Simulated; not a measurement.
# Ta₄O: geometry relaxation (part 1 of 2)

Ta₄O (slab, 5 atoms in the cell), computed with DFT PBE, scalar-relativistic, plane waves, PAW, PAW set soft_1, no spin polarisation.

The structure derives from an entry of the Crystallography Open Database. The input holds or restrains some coordinates. Forces given for the steps count only the free coordinates. Figures and captions count atoms from 1; the log counts them from 0 in places.

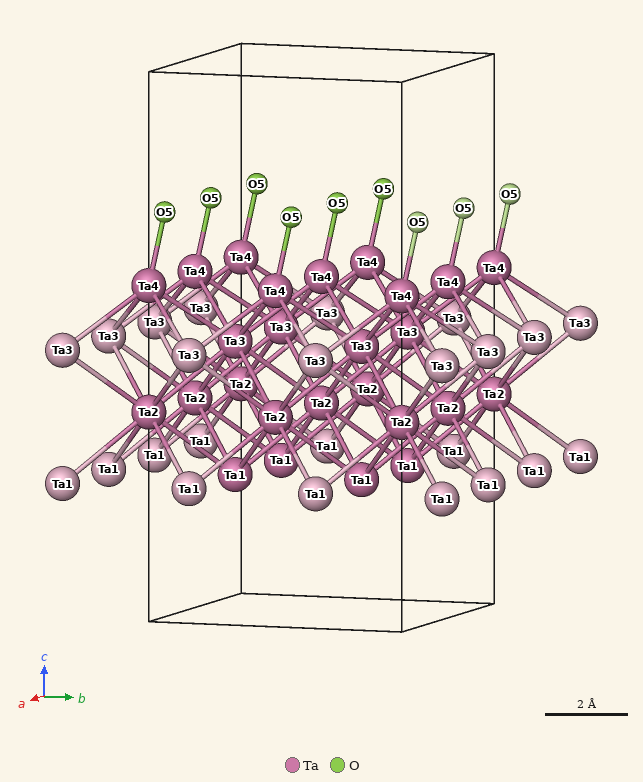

*The structure as given in the input (ball-and-stick view of the 2 × 2 repeat of the cell, with the vacuum cut short, seen slightly off an axis; neighbours outside the cell are drawn fainter; atoms are numbered from 1 in the order of the input). An atom can appear more than once, as a periodic image.*

Near neighbours in the periodic cell (some may lie outside the picture): Ta has 4 Ta at 2.87 Å; Ta has 8 Ta at 2.78 to 2.87 Å; Ta has 1 O at 1.89 Å and 4 Ta at 2.78 Å; O has 1 Ta at 1.89 Å.

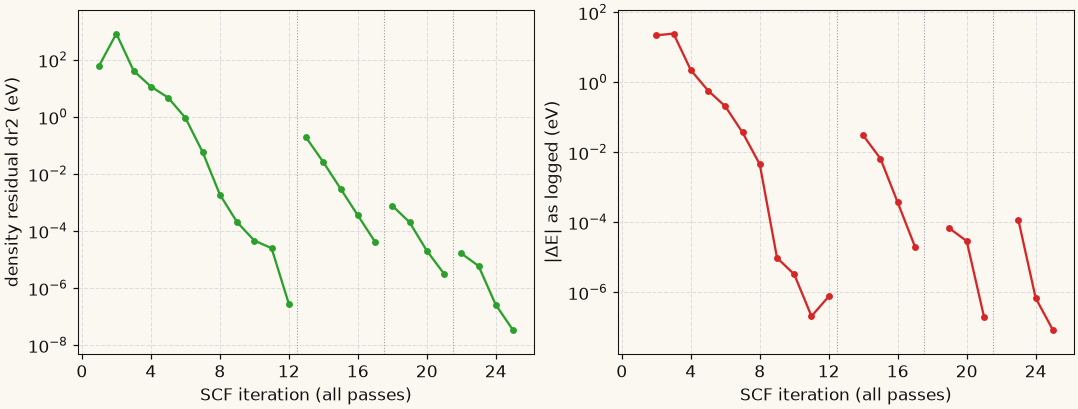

*Convergence of the self-consistent field: density residual dr2 and size of the energy change against the SCF iteration. The dotted lines part the SCF passes of the relaxation: geometry steps, rejected trials and re-solves on a re-selected basis.*

The passes take 12, 5, 4 and 4 iterations.

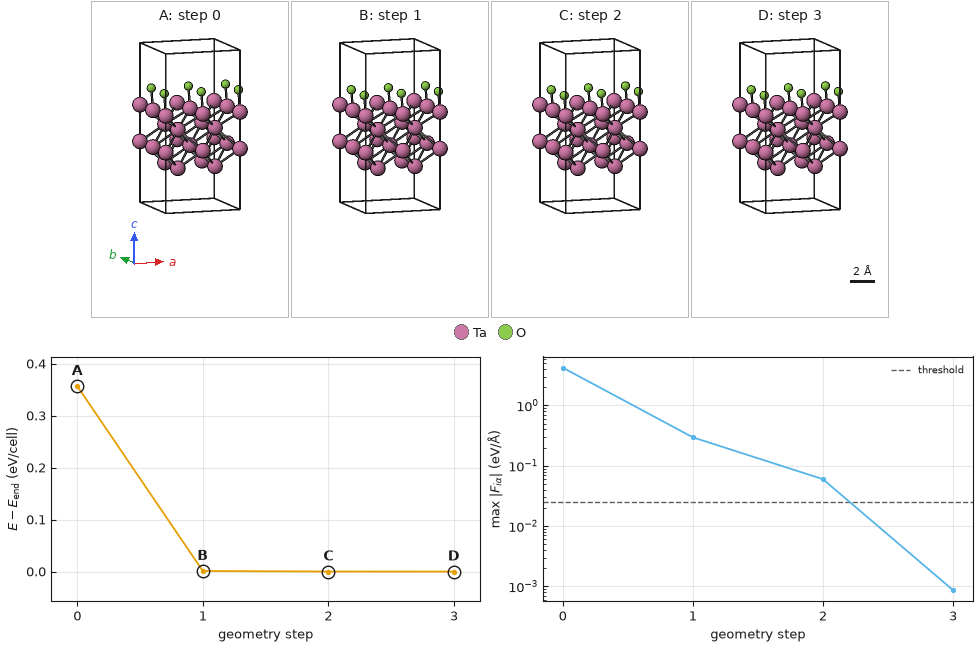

*Frames of the restrained relaxation (ball-and-stick view of the 2 × 2 repeat of the cell, with the vacuum cut short, seen slightly off an axis) above the curves, on which the letters mark them (the first geometry is step 0 here and step 1 in the log).*

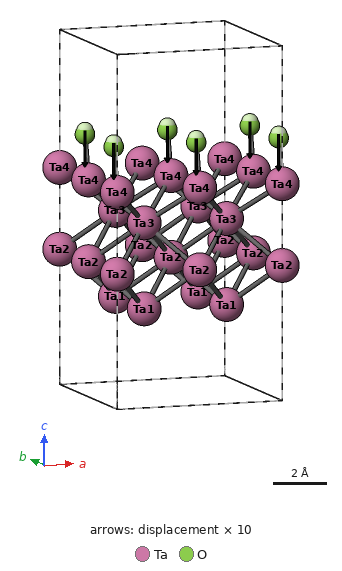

*Start (faint) and end (solid) with the displacements as black arrows, magnified 10 times (ball-and-stick view of the 2 × 2 repeat of the cell, with the vacuum cut short, seen slightly off an axis).*

Over 3 geometry steps the energy falls by 0.357 eV per cell of the calculation. Largest force component: 4.2 eV/Å at the start, 0.00087 eV/Å at the end. The atom that moves furthest is O5 (0.15 Å). Ta stays in place. The lattice vectors keep their values. Among the contacts that change: Ta4–O5 1.886 → 1.743 Å. (Atoms are counted from 1 in the order of the input.)

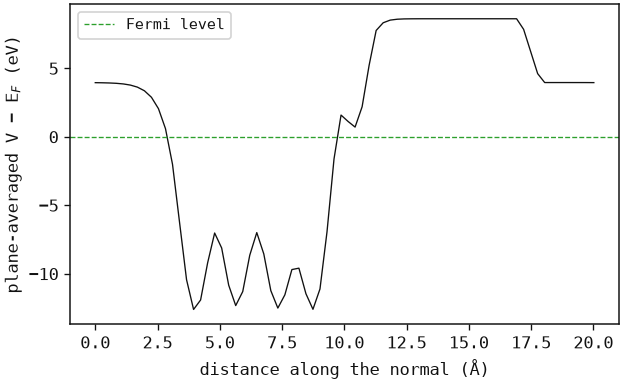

*Plane average of the electrostatic potential energy of an electron across the cell, from the Fermi level.*

The vacuum level lies 8.62 eV above the Fermi level on the upper side and 3.96 eV on the lower.

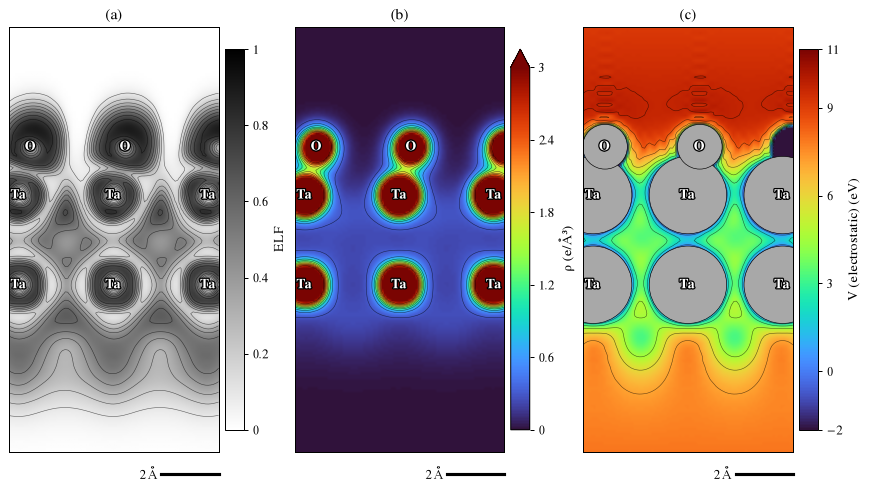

*(a) electron localisation function; (b) valence pseudo-density; (c) electrostatic potential (local pseudopotential plus Hartree) felt by an electron on the (100) plane of the calculation cell, a cut from vacuum to vacuum. Grey discs, where drawn, cover atomic cores.*

Atoms in the plane: Ta and O. Ta–O (1.74 Å): the density is about 1.7 e/Å³ at the midpoint; the ELF peaks at about 0.75 in the valence shell of O, 0.5 Å from its nucleus, and drops to about 0.35 between the two atoms. The density dies away to nearly zero in the vacuum. The strong features right at Ta lie inside the PAW spheres (semicore, d or f shells) and say nothing about bonding. The fields are those of the smooth PAW valence density.

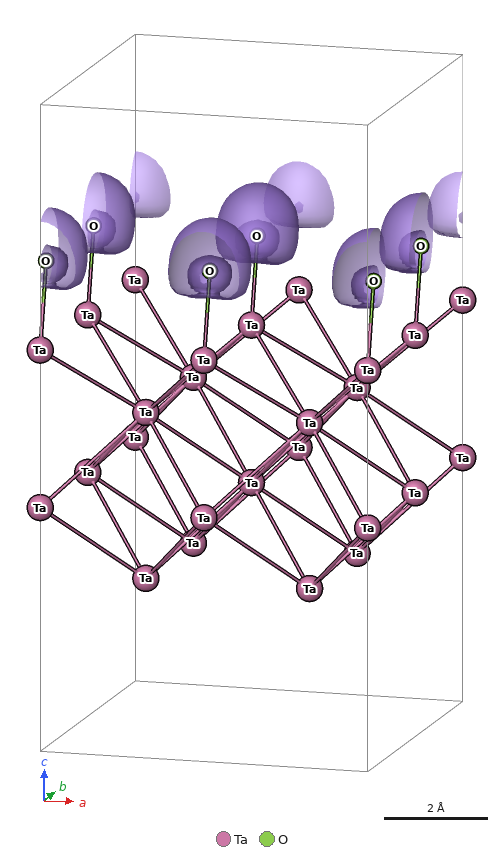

*Isosurface of the ELF at 0.75 (purple), seen slightly off an axis. Only the valence region is drawn (cores and ρ < 0.01 e/Å³ removed). Sticks mark near contacts.*

Values along the shortest contacts: Ta–O (1.74 Å): the ELF peaks at about 0.75 in the valence shell of O, 0.5 Å from its nucleus, and drops to about 0.35 between the two atoms. Ta–Ta (2.78 Å): the ELF is about 0.30 at the midpoint (no localised pair between them).

These pictures come from the run below.

Input:
```yaml
crystal:
  lattice:
    - [3.3189671336, 0.0, 0.0]
    - [0.0, 3.3189671336, 0.0]
    - [0.0, 0.0, 20.2996557667]
  atoms:
    - { symbol: Ta, position: [0.5, 0.5, 0.1970476764] }
    - { symbol: Ta, position: [0.0, 0.0, 0.2787970216] }
    - { symbol: Ta, position: [0.5, 0.5, 0.3599139024] }
    - { symbol: Ta, position: [0.0, 0.0, 0.4334879304] }
    - { symbol: O, position: [0.0, 0.125, 0.5241298616] }
basis:
  ecutwfc: 420
kpoints:
  mp_grid: { grid: [8, 8, 1] }
hamiltonian:
  xc: pbe
  pseudopotentials: { kind: paw, paw: { folder: soft_1 } }
scf:
  occupations: { method: gaussian, width: 0.1 }
output:
  forces: true
  eigenvalues: true
  write_density: true
  write_potential: true
  elf: true
  volumetric_format: npy
relax:
  adjacent_minimum: "off"
  f_tol: 0.025
  max_steps: 16
  constraints: [{ sites: [0, 1, 2, 3] }, { sites: [4], fix: xy }]
efield:
  axis: 3
  dipole_correction: true
  ramp_width: 0.04
```

Run as:
```bash
dft run input.yaml --threads 1 --pin off --max-ram 3072MiB --backend cpu --events-out ev --progress --plain --runs-dir out
```

Output:
```
Engine: dft, aarch64-unknown-linux-gnu
Pseudopotentials: kind: paw
Pseudopotential: Ta, paw, valence charge 13, recommended cutoff 420 eV (normal), [file]
Pseudopotential: O, paw, valence charge 6, recommended cutoff 420 eV (normal), [file]
Functional definition: PBE
  parameter kappa = 0.804
  parameter beta = 0.06672455060314922
  exchange = pbe_x(kappa = kappa, mu = beta*pi^2/3)
  correlation = pbe_c(beta = beta)
Crystal: 5 atoms, lattice volume = 223.612 Å³
Basis set: ecut = 420 eV, 4411 PW (Γ), exchange–correlation on 48×48×288 points (8 copies of the dense FFT grid, shifted against one another)
Bands: 35, of which v1, the nominal top of the filled ones, is band 29 counted from 1 (28 counted from 0)
Symmetry: 2 space group operations
Space group: Pm (ITA 6), of the structure as read, at distance tolerance 6.1e-5 Å
k-points: 25 of 64 (time reversal used)
Non-local potential: Ta, projectors of the file, l = 0: 3, l = 1: 2, l = 2: 2, l = 3: 1
Non-local potential: O, projectors of the file, l = 0: 2, l = 1: 2, l = 2: 1
PAW form: soft (Blöchl's): semilocal exchange-correlation on the pseudo side does not see the compensation charge
PAW one-centre angular grid: Ta, 590 points (default); XC on 64 Gauss nodes
PAW one-centre angular grid: O, 110 points (default); XC on 64 Gauss nodes
Initial density: superposition of atomic densities (neutral atoms: chi_scale 0, normalization atom)
Initial wavefunctions: pseudopotential atomic-orbital guess
Functional: x = pbe(κ = 0.804, μ = 0.2195149727645171), c = pbe(β = 0.06672455060314922)
SCF iter   1: F=—  HF=-40302.104124 eV  |F-HF|=—  |Δ(HF+E_count)|=         —  Δρ=7.18e-2  dr2=6.12e1  ethr=3.10e-3  p=0.000 e·Å  D=1.03e-6 V/Å  ΔV_dip=-0.00 eV  dr2_dipole=2.62e1  V_vac-E_F(+/−)=7.53/7.53 eV  ⟨swp⟩=8.7  Hψ=4313  notcnv=0  defer=2
efield: sawtooth ramp at fractional position 0.8406 (placed from the atoms, in the widest stretch of the axis that holds none; the zero of the levels goes with the place), width 0.0400; the density the first Hamiltonian is built on has a dipole p = 0.000 e·Å; the dipole correction subtracts the counter field D = 1.03e-6 V/Å, which shifts the + side's vacuum level by -0.00 eV against the − side's; the planar-averaged density in the ramp window peaks in size at 2.1e-6 e/Å³
preconditioner: auto → LDOS  [metal: Δε(μ)=0.077 eV  Ē_g=4.786 eV  σ=0.100 eV  W_gap=0.38  n_scr=42 (ndim 8)  ℏωp=12.2 eV  f_vac=0.524  D(μ)=3.72/eV (n_scr^D=10)  β→1.0]
SCF iter   2: F=—  HF=-40323.839589 eV  |F-HF|=—  |Δ(HF+E_count)|=    2.17e1  Δρ=2.24e-1  dr2=8.16e2  ethr=3.10e-3  p=-0.863 e·Å  D=-6.98e-1 V/Å  ΔV_dip=14.17 eV  dr2_dipole=5.38e2  V_vac-E_F(+/−)=13.08/-1.10 eV  ⟨swp⟩=10.4  Hψ=4011  notcnv=0  defer=47  recentre
SCF iter   3: F=—  HF=-40299.534316 eV  |F-HF|=—  |Δ(HF+E_count)|=    2.43e1  Δρ=5.12e-2  dr2=4.07e1  ethr=3.10e-3  p=0.010 e·Å  D=8.17e-3 V/Å  ΔV_dip=-0.17 eV  dr2_dipole=2.24e1  V_vac-E_F(+/−)=6.38/6.55 eV  ⟨swp⟩=5.8  Hψ=3101  notcnv=0  defer=25
SCF iter   4: F=—  HF=-40297.321300 eV  |F-HF|=—  |Δ(HF+E_count)|=    2.21e0  Δρ=2.28e-2  dr2=1.14e1  ethr=3.10e-3  p=-0.068 e·Å  D=-5.50e-2 V/Å  ΔV_dip=1.12 eV  dr2_dipole=6.88e0  V_vac-E_F(+/−)=6.91/5.79 eV  ⟨swp⟩=4.2  Hψ=1707  notcnv=0  defer=31
SCF iter   5: F=—  HF=-40296.747584 eV  |F-HF|=—  |Δ(HF+E_count)|=   5.74e-1  Δρ=1.19e-2  dr2=4.67e0  ethr=3.10e-3  p=-0.155 e·Å  D=-1.26e-1 V/Å  ΔV_dip=2.55 eV  dr2_dipole=3.16e0  V_vac-E_F(+/−)=8.21/5.65 eV  ⟨swp⟩=3.5  Hψ=1305  notcnv=0  defer=26
SCF iter   6: F=—  HF=-40296.544121 eV  |F-HF|=—  |Δ(HF+E_count)|=   2.03e-1  Δρ=5.89e-3  dr2=9.13e-1  ethr=3.10e-3  p=-0.231 e·Å  D=-1.87e-1 V/Å  ΔV_dip=3.80 eV  dr2_dipole=6.62e-1  V_vac-E_F(+/−)=8.79/4.98 eV  ⟨swp⟩=2.3  Hψ=1093  notcnv=0  defer=22
SCF iter   7: F=—  HF=-40296.507641 eV  |F-HF|=—  |Δ(HF+E_count)|=   3.65e-2  Δρ=1.54e-3  dr2=5.79e-2  ethr=1.57e-3  p=-0.288 e·Å  D=-2.33e-1 V/Å  ΔV_dip=4.74 eV  dr2_dipole=2.54e-2  V_vac-E_F(+/−)=8.97/4.23 eV  ⟨swp⟩=2.6  Hψ=1121  notcnv=0  defer=23
SCF iter   8: F=—  HF=-40296.503163 eV  |F-HF|=—  |Δ(HF+E_count)|=   4.48e-3  Δρ=3.86e-4  dr2=1.87e-3  ethr=9.98e-5  p=-0.316 e·Å  D=-2.56e-1 V/Å  ΔV_dip=5.20 eV  dr2_dipole=1.01e-3  V_vac-E_F(+/−)=9.16/3.96 eV  ⟨swp⟩=2.4  Hψ=1234  notcnv=0  defer=20
SCF iter   9: F=—  HF=-40296.503172 eV  |F-HF|=—  |Δ(HF+E_count)|=   9.54e-6  Δρ=1.21e-4  dr2=2.01e-4  ethr=3.22e-6  p=-0.316 e·Å  D=-2.56e-1 V/Å  ΔV_dip=5.20 eV  dr2_dipole=1.08e-4  V_vac-E_F(+/−)=9.14/3.94 eV  ⟨swp⟩=2.3  Hψ=1312  notcnv=0  defer=19
SCF iter  10: F=—  HF=-40296.503169 eV  |F-HF|=—  |Δ(HF+E_count)|=   3.20e-6  Δρ=4.45e-5  dr2=4.55e-5  ethr=3.46e-7  p=-0.315 e·Å  D=-2.55e-1 V/Å  ΔV_dip=5.18 eV  dr2_dipole=3.11e-5  V_vac-E_F(+/−)=9.14/3.95 eV  ⟨swp⟩=1.9  Hψ=1082  notcnv=0  defer=19
SCF iter  11: F=—  HF=-40296.503169 eV  |F-HF|=—  |Δ(HF+E_count)|=   2.04e-7  Δρ=4.24e-5  dr2=2.46e-5  ethr=2.69e-8  p=-0.315 e·Å  D=-2.55e-1 V/Å  ΔV_dip=5.17 eV  dr2_dipole=1.31e-5  V_vac-E_F(+/−)=9.13/3.96 eV  ⟨swp⟩=26.6  Hψ=10733  notcnv=0
SCF iter  12: F=-40296.503169 eV  HF=-40296.503169 eV  |F-HF|=1.44e-7  |Δ(HF+E_count)|=   7.50e-7  Δρ=8.31e-6  dr2=2.76e-7  ethr=2.69e-8  p=-0.315 e·Å  D=-2.55e-1 V/Å  ΔV_dip=5.17 eV  dr2_dipole=5.18e-9  V_vac-E_F(+/−)=9.14/3.96 eV  ⟨swp⟩=14.4  Hψ=7867  notcnv=0
WARN: efield: at this solve's end the planar-averaged density reaches 1.02e-5 e/Å³ inside the ramp window [0.7913, 0.9299] (bound 1e-5 e/Å³), and -1.72e-6 e/Å³ on another of its planes; the window's nearer edge stands 5.42 Å from this solve's nearest atom along the axis. Its work functions, free energy, forces, stress, dipole, levels and responses can be off, and this figure does not tell by how much. A short vacuum, a low `basis.ecutwfc` or `basis.ecutrho_ratio` and negative occupations (`scf.occupations.method`) can put density there. See the manual's quickstart, § The vacuum guard
SCF 1 converged in 12 iterations: F = -40296.503169 eV  dr2 = 2.76e-7
  greatest PAW one-centre occupation: 0.999 electrons in one spin orbital (limit 2), on the Ta atom at site 3 (counted from 0), in its partial waves of l = 0
relax step   1: F+E_penalty+E_count = -40296.50316853 eV  Δ(F+E_penalty+E_count) = +0.000e0 eV  max|allowed force component| = 4.245e0 eV/Å  Δτ_max = 0.0000 Å  (12 SCF iters, dr2 threshold 1.56e-5 eV, accepted)
Initial density: handed on by an earlier stage of this run
Initial wavefunctions: those handed on with the density
iter 1 solved again at ethr=3.04e-4 eV; its pass at ethr=3.10e-3 eV (dr2=1.77e-1 eV) is discarded
```

Time and hardware: the PBE relaxation behind this (5 atoms in its input) took 2.6 min (wall time) on one thread of Arm Neoverse N1, with a peak memory of 0.47 GiB. The host was shared, and the program was a development build.
